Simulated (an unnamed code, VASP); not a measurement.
## BN: VASP beside the unnamed code

One calculation is typed for both programs; each brings its own data sets and cutoff. How far apart do they land?

Main program and level: unnamed code; plane waves, with VASP 6.6.1 beside it; zone-centre phonons at PBE.

### Step 1. The structure

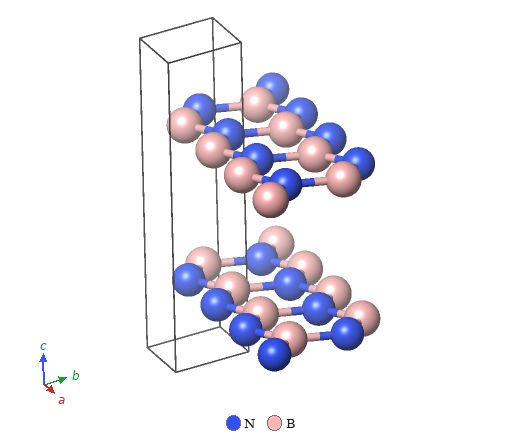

The cell as given, slightly off an axis (nitrogen blue, boron pink). 4×2×1 cells are drawn.

Coordinates:

```cif
data_structure
_symmetry_space_group_name_H-M 'P 1'
_symmetry_Int_Tables_number 1
_cell_length_a 2.5127
_cell_length_b 2.5127
_cell_length_c 7.6800
_cell_angle_alpha 90.000
_cell_angle_beta 90.000
_cell_angle_gamma 120.000
_cell_volume 41.99
loop_
_atom_site_label
_atom_site_type_symbol
_atom_site_fract_x
_atom_site_fract_y
_atom_site_fract_z
_atom_site_occupancy
N1 N 0.66667 0.33333 0.25000 1
N2 N 0.33333 0.66667 0.75000 1
B3 B 0.66667 0.33333 0.75000 1
B4 B 0.33333 0.66667 0.25000 1
```

### Step 2. VASP: zone-centre phonons, PBE

Second derivatives magnify differences that forces hide, and they need a tight electronic threshold.

Lines of VASP's logs that name or quote its potential files are left out.

INCAR reads:

```
SYSTEM = BN
PREC = Accurate
ENCUT = 520
EDIFF = 1E-08
NELM = 100
ISMEAR = 0
SIGMA = 0.03
LREAL = .FALSE.
ALGO = Normal
GGA = PE
NBANDS = 14
LORBIT = 11
LWAVE = .FALSE.
LCHARG = .FALSE.
KPAR = 8
IBRION = 8
LEPSILON = .TRUE.
LPEAD = .TRUE.
ISIF = 2
```

POSCAR reads:

```
BN
1.0
    2.5127491066      0.0000000000      0.0000000000
   -1.2563745533      2.1761045596      0.0000000000
    0.0000000000      0.0000000000      7.6799980211
N B
2 2
Direct
    0.6666666667      0.3333333333      0.2500000000
    0.3333333333      0.6666666667      0.7500000000
    0.6666666667      0.3333333333      0.7500000000
    0.3333333333      0.6666666667      0.2500000000
```

KPOINTS reads:

```
Automatic mesh
0
Gamma
14 14 6
0 0 0
```

PAW data sets: N and B (PBE family, release 64).

Run with:

```sh
$ mpirun -np 8 vasp_std
```

Numbers of over 12 decimals in the logs are rounded to 6 here.

What it wrote:

```text
[banner, memory and clock lines left out]
running    8 mpi-ranks, on    1 nodes
 distrk:  each k-point on    1 cores,    8 groups
 distr:  one band on    1 cores,    1 groups

 POSCAR found type information on POSCAR N B
 POSCAR found :  2 types and       4 ions
|                                                                             |
|           W    W    AA    RRRRR   N    N  II  N    N   GGGG   !!!           |
|           W    W   A  A   R    R  NN   N  II  NN   N  G    G  !!!           |
|           W    W  A    A  R    R  N N  N  II  N N  N  G       !!!           |
|           W WW W  AAAAAA  RRRRR   N  N N  II  N  N N  G  GGG   !            |
|           WW  WW  A    A  R   R   N   NN  II  N   NN  G    G                |
|           W    W  A    A  R    R  N    N  II  N    N   GGGG   !!!           |
|                                                                             |
|     For optimal performance we recommend to set                             |
|       NCORE = 2 up to number-of-cores-per-socket                            |
|     NCORE specifies how many cores store one orbital (NPAR=cpu/NCORE).      |
|     This setting can greatly improve the performance of VASP for DFT.       |
|     The default, NCORE=1 might be grossly inefficient on modern             |
|     multi-core architectures or massively parallel machines. Do your        |
|     Unfortunately you need to use the default for GW and RPA                |
|     calculations (for HF NCORE is supported but not extensively tested      |
|     yet).                                                                   |
|                                                                             |

 LDA part: xc-table for (Slater+PW92), standard interpolation
 POSCAR, INCAR and KPOINTS ok, starting setup
 FFT: planning ... GRIDC
 FFT: planning ... GRID_SOFT
 FFT: planning ... GRID
 WAVECAR not read
 entering main loop
       N       E                     dE             d eps       ncg     rms          rms(c)
DAV:   1     0.623026773419E+02    0.62303E+02   -0.79623E+03  2704   0.103E+03
DAV:   2    -0.341573615444E+02   -0.96460E+02   -0.86585E+02  3760   0.238E+02
DAV:   3    -0.388072048941E+02   -0.46498E+01   -0.46168E+01  3546   0.537E+01
DAV:   4    -0.388555375803E+02   -0.48333E-01   -0.48305E-01  3228   0.600E+00
DAV:   5    -0.388562288781E+02   -0.69130E-03   -0.69118E-03  3558   0.698E-01    0.112E+01
DAV:   6    -0.355939659003E+02    0.32623E+01   -0.67148E+00  3390   0.200E+01    0.503E+00
DAV:   7    -0.352911672247E+02    0.30280E+00   -0.55858E-01  3348   0.575E+00    0.313E+00
DAV:   8    -0.351990221316E+02    0.92145E-01   -0.31029E-01  3222   0.384E+00    0.481E-01
DAV:   9    -0.351951469223E+02    0.38752E-02   -0.18099E-02  3078   0.109E+00    0.195E-01
DAV:  10    -0.351966644019E+02   -0.15175E-02   -0.15957E-03  2898   0.334E-01    0.370E-02
DAV:  11    -0.351968524567E+02   -0.18805E-03   -0.15615E-04  3228   0.107E-01    0.275E-02
DAV:  12    -0.351968640184E+02   -0.11562E-04   -0.36440E-05  2922   0.456E-02    0.414E-03
DAV:  13    -0.351968642631E+02   -0.24471E-06   -0.16111E-06  3570   0.993E-03    0.107E-03
DAV:  14    -0.351968644147E+02   -0.15163E-06   -0.22844E-07  2772   0.380E-03    0.368E-04
DAV:  15    -0.351968644145E+02    0.20077E-09   -0.26516E-09  2874   0.500E-04
   1 F= -.35196864E+02 E0= -.35196864E+02  d E =-.129919E-25
 Linear response reoptimize wavefunctions to high precision
DAV:   1    -0.351968644114E+02    0.30843E-08   -0.93563E-10  2166   0.276E-04
DAV:   2    -0.351968644114E+02   -0.12506E-10   -0.92552E-11  1686   0.106E-04
 Linear response to external field (no local field effect), progress :
  Direction:   1
       N       E                     dE             d eps       ncg     rms          rms(c)
RMM:   1    -0.423493550523E+00   -0.42349E+00   -0.19324E+00  2162   0.313E+00
RMM:   2    -0.435904555548E+00   -0.12411E-01   -0.46380E-03  2304   0.367E-01
RMM:   3    -0.435959689118E+00   -0.55134E-04   -0.69391E-05  2181   0.365E-02
RMM:   4    -0.435960571032E+00   -0.88191E-06   -0.11997E-06  2303   0.572E-03
RMM:   5    -0.435960585778E+00   -0.14746E-07   -0.23876E-08  2066   0.730E-04
RMM:   6    -0.435960586352E+00   -0.57452E-09   -0.33193E-09   948   0.131E-04
 change of polarisation eV/A/(eV/A) component  1 :     0.872     0.211    -0.007
 dielectric tensor                  component  1 :     4.757     0.911    -0.029
 Linear response to external field (no local field effect), progress :
  Direction:   2
       N       E                     dE             d eps       ncg     rms          rms(c)
RMM:   1    -0.335987424302E+00   -0.33599E+00   -0.13300E+00  2144   0.299E+00
RMM:   2    -0.344994134416E+00   -0.90067E-02   -0.32373E-03  2304   0.338E-01
[...]
RMM:   1    -0.379783932417E+00   -0.37978E+00   -0.16330E+00  5114   0.298E+00
RMM:   2    -0.390088987065E+00   -0.10305E-01   -0.38285E-03  5467   0.339E-01    0.852E-01
RMM:   3    -0.386261128561E+00    0.38279E-02   -0.59274E-03  9487   0.527E-01    0.503E-01
RMM:   4    -0.402129323111E+00   -0.15868E-01   -0.82921E-03 12022   0.631E-01    0.843E-02
RMM:   5    -0.405633496345E+00   -0.35042E-02   -0.21458E-04 10450   0.111E-01    0.918E-03
RMM:   6    -0.405868816836E+00   -0.23532E-03   -0.50332E-06 11233   0.140E-02    0.406E-03
[...]
RMM:  10    -0.157290906083E+00   -0.21848E-06   -0.61889E-09  4445   0.125E-04    0.596E-06
 change of polarisation eV/A/(eV/A) component  3 :    -0.007    -0.008     0.276
 dielectric tensor                  component  3 :    -0.029    -0.036     2.191
 Linear response DOF=           4
 Linear response progress:
  Degree of freedom:   1/  4
       N       E                     dE             d eps       ncg     rms          rms(c)
RMM:   1    -0.238134218312E+00   -0.23813E+00    0.17730E-01 21587   0.340E+00
RMM:   2    -0.232828134558E+00    0.53061E-02   -0.57878E-03 18430   0.592E-01    0.270E-01
RMM:   3    -0.233823129482E+00   -0.99499E-03   -0.14003E-03 17619   0.229E-01    0.144E-01
RMM:   4    -0.236290751168E+00   -0.24676E-02   -0.10634E-03 16404   0.213E-01    0.261E-02
RMM:   5    -0.236323874542E+00   -0.33123E-04    0.86749E-05 20095   0.426E-02    0.171E-03
RMM:   6    -0.236326488985E+00   -0.26144E-05   -0.34334E-06 20595   0.422E-03    0.104E-03
RMM:   7    -0.236319695240E+00    0.67937E-05   -0.11044E-05 20283   0.136E-03    0.224E-04
RMM:   8    -0.236323770630E+00   -0.40754E-05   -0.15712E-05 18989   0.406E-04    0.376E-05
RMM:   9    -0.236324788804E+00   -0.10182E-05   -0.71589E-06 20506   0.167E-04    0.120E-05
RMM:  10    -0.236324733750E+00    0.55053E-07   -0.14670E-05 20303   0.685E-05    0.242E-06
RMM:  11    -0.236324782956E+00   -0.49206E-07   -0.13199E-05 19993   0.479E-05    0.652E-07
RMM:  12    -0.236324773652E+00    0.93044E-08   -0.12928E-05 16481   0.437E-05    0.111E-07
RMM:  13    -0.236324769182E+00    0.44700E-08   -0.12431E-05 11958   0.428E-05    0.464E-08
 first order change of Fermi-energy   0.50249E-04
 force on displaced ion       1 direction 1 : -40.387   0.005   0.000
 Born effective charge ion    1 direction 1 :  -2.710  -0.002   0.000
 Linear response progress:
  Degree of freedom:   2/  4
       N       E                     dE             d eps       ncg     rms          rms(c)
RMM:   1    -0.269985419969E+00   -0.26999E+00    0.16931E-01  6493   0.303E+00
RMM:   2    -0.270927234421E+00   -0.94181E-03   -0.23016E-03  5663   0.348E-01    0.192E-01
RMM:   3    -0.271126110082E+00   -0.19888E-03   -0.15888E-03  5581   0.235E-01    0.859E-02
RMM:   4    -0.272142551787E+00   -0.10164E-02   -0.80269E-04  5690   0.160E-01    0.141E-02
RMM:   5    -0.272049055638E+00    0.93496E-04   -0.15454E-05  6083   0.294E-02    0.252E-03
RMM:   6    -0.272073159079E+00   -0.24103E-04   -0.87102E-07  6361   0.530E-03    0.709E-04
RMM:   7    -0.272061532447E+00    0.11627E-04   -0.11491E-07  6267   0.183E-03    0.161E-04
RMM:   8    -0.272061604739E+00   -0.72292E-07   -0.44294E-09  6491   0.570E-04    0.674E-05
RMM:   9    -0.272061081278E+00    0.52346E-06    0.61682E-09  6373   0.181E-04    0.239E-05
RMM:  10    -0.272061119628E+00   -0.38351E-07    0.11938E-09  6697   0.698E-05    0.287E-06
RMM:  11    -0.272061133360E+00   -0.13731E-07   -0.24858E-09  6713   0.331E-05    0.178E-06
RMM:  12    -0.272061119593E+00    0.13767E-07   -0.12030E-08  6058   0.286E-05    0.221E-07
RMM:  13    -0.272061117267E+00    0.23264E-08   -0.17676E-08  4471   0.255E-05    0.116E-07
 first order change of Fermi-energy   0.20375E-03
 force on displaced ion       1 direction 3 :  -0.000  -0.000 -13.910
 Born effective charge ion    1 direction 3 :   0.000  -0.000  -0.549
 Linear response progress:
  Degree of freedom:   3/  4
       N       E                     dE             d eps       ncg     rms          rms(c)
RMM:   1    -0.526179510584E-01   -0.52618E-01   -0.46206E-02 25940   0.160E+00
RMM:   2    -0.412628102096E-01    0.11355E-01   -0.14240E-03 18604   0.387E-01    0.205E-01
RMM:   3    -0.416038717784E-01   -0.34106E-03   -0.50097E-03 18643   0.133E-01    0.113E-01
RMM:   4    -0.419005217408E-01   -0.29665E-03   -0.46675E-03 17789   0.137E-01    0.133E-02
RMM:   5    -0.414517043751E-01    0.44882E-03    0.67569E-05 19719   0.204E-02    0.180E-03
RMM:   6    -0.414579756559E-01   -0.62713E-05   -0.51994E-06 20109   0.230E-03    0.867E-04
RMM:   7    -0.414497131459E-01    0.82625E-05   -0.10620E-05 19707   0.155E-03    0.104E-04
RMM:   8    -0.414507577300E-01   -0.10446E-05    0.29819E-06 20692   0.200E-04    0.638E-05
RMM:   9    -0.414509085722E-01   -0.15084E-06   -0.13888E-06 19660   0.112E-04    0.135E-05
RMM:  10    -0.414508913943E-01    0.17178E-07   -0.39882E-08 20878   0.329E-05    0.338E-06
RMM:  11    -0.414508099936E-01    0.81401E-07    0.79494E-07 19625   0.168E-05    0.781E-07
RMM:  12    -0.414508147627E-01   -0.47692E-08    0.91474E-07 18313   0.115E-05    0.416E-07
RMM:  13    -0.414508284452E-01   -0.13682E-07    0.75118E-07 11510   0.994E-06    0.163E-07
RMM:  14    -0.414508309643E-01   -0.25191E-08    0.75513E-07  9826   0.989E-06    0.269E-08
 first order change of Fermi-energy  -0.45675E-04
 force on displaced ion       3 direction 1 : -40.392  -0.000   0.000
 Born effective charge ion    3 direction 1 :   2.712   0.001   0.000
 Linear response progress:
  Degree of freedom:   4/  4
       N       E                     dE             d eps       ncg     rms          rms(c)
RMM:   1    -0.486437317973E-01   -0.48644E-01    0.39785E-02  7351   0.129E+00
RMM:   2    -0.491380611546E-01   -0.49433E-03   -0.79520E-04  5781   0.206E-01    0.141E-01
RMM:   3    -0.488404564079E-01    0.29760E-03   -0.33425E-05  6109   0.563E-02    0.845E-02
RMM:   4    -0.486444629074E-01    0.19599E-03   -0.24636E-05  5806   0.630E-02    0.859E-03
RMM:   5    -0.485329795593E-01    0.11148E-03    0.10433E-05  5882   0.193E-02    0.236E-03
RMM:   6    -0.485130611013E-01    0.19918E-04    0.32896E-06  6019   0.582E-03    0.909E-04
RMM:   7    -0.485177478327E-01   -0.46867E-05    0.44628E-07  6111   0.196E-03    0.345E-04
RMM:   8    -0.485195751165E-01   -0.18273E-05    0.34880E-07  6165   0.972E-04    0.701E-05
RMM:   9    -0.485202296547E-01   -0.65454E-06    0.33533E-08  6265   0.146E-04    0.251E-05
RMM:  10    -0.485203511350E-01   -0.12148E-06   -0.43163E-08  6334   0.861E-05    0.485E-06
RMM:  11    -0.485203668853E-01   -0.15750E-07   -0.23392E-09  6798   0.326E-05    0.373E-06
RMM:  12    -0.485203776973E-01   -0.10812E-07   -0.92650E-09  6459   0.204E-05    0.610E-07
RMM:  13    -0.485203776019E-01    0.95435E-10   -0.20062E-09  5100   0.143E-05    0.789E-08
 first order change of Fermi-energy  -0.40643E-03
 force on displaced ion       3 direction 3 :  -0.000  -0.000 -13.861
 Born effective charge ion    3 direction 3 :   0.000  -0.000   0.549
 Born effective charges drift removed
 Linear response finished
```

(Continued in part 2 of 2.)

[Lines on the potential files, build, host, timing and source positions are cut from VASP's logs without a mark.]

[Logs are printed without paths, hosts, clocks, repeated set-up lines and the standing remarks that a program may print on its own settings, such as how far it seeks lower states.]

[Hosts, paths, dates, database ids (printed as entryN), source tags and the programs' standing remarks are cut or masked in the printed files.]
